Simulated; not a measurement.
# ε₂ of ZnSe by PBE, PBEsol and LDA

Stilleite (ZnSe) in the cubic space group F4̄3m, a = 5.668 Å. The same cell was run with PBE, PBEsol and LDA on 10 × 10 × 10 k-points with the bands interpolated in between, for independent particles. The plot shows ε₂.

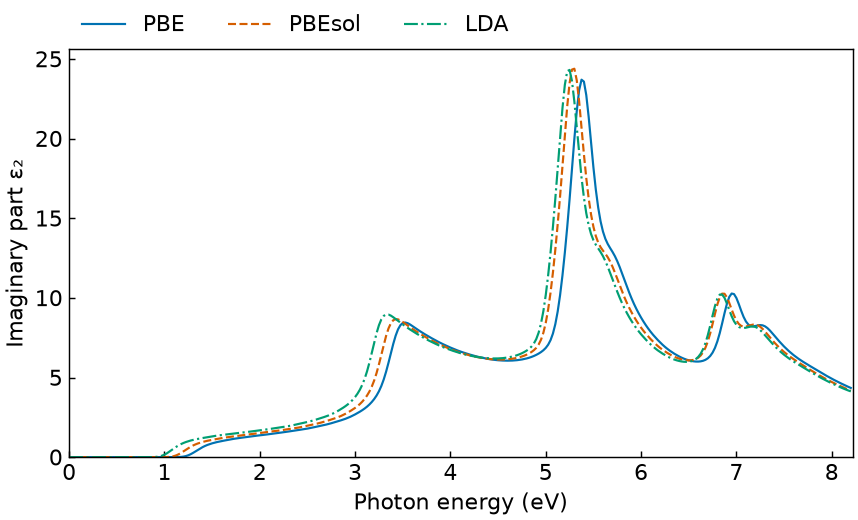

| functional | smallest vertical gap (eV) | ε∞ | one peak of ε₂ (eV) |
| --- | --- | --- | --- |
| PBE | 1.29 | 7.65 | 5.4 |
| PBEsol | 1.17 | 7.95 | 5.3 |
| LDA | 1.03 | 8.25 | 5.2 |

PBE opens the widest vertical gap, 1.29 eV, 0.26 eV more than LDA, and has the lowest ε∞. Moved up by 0.15 eV, the curve of LDA stays within 5 % of the tallest peak from that of PBE. The attraction between electron and hole is left out; it would move strength to lower energies. Local fields are left out. All of these functionals as a rule give too small a gap.

Unless a measurement is named, the values are calculated.

What the underlying runs cost (SCF, optical response and bands, ZnSe, 2 atoms, k-mesh 7×7×7, cutoff 420 eV, dense mesh 10×10×10), all on 4 threads of Arm Neoverse V1, shared host:

| level | wall time |
| --- | --- |
| PBEsol | 11 s |
| LDA | 11 s |
| PBE | 11 s |
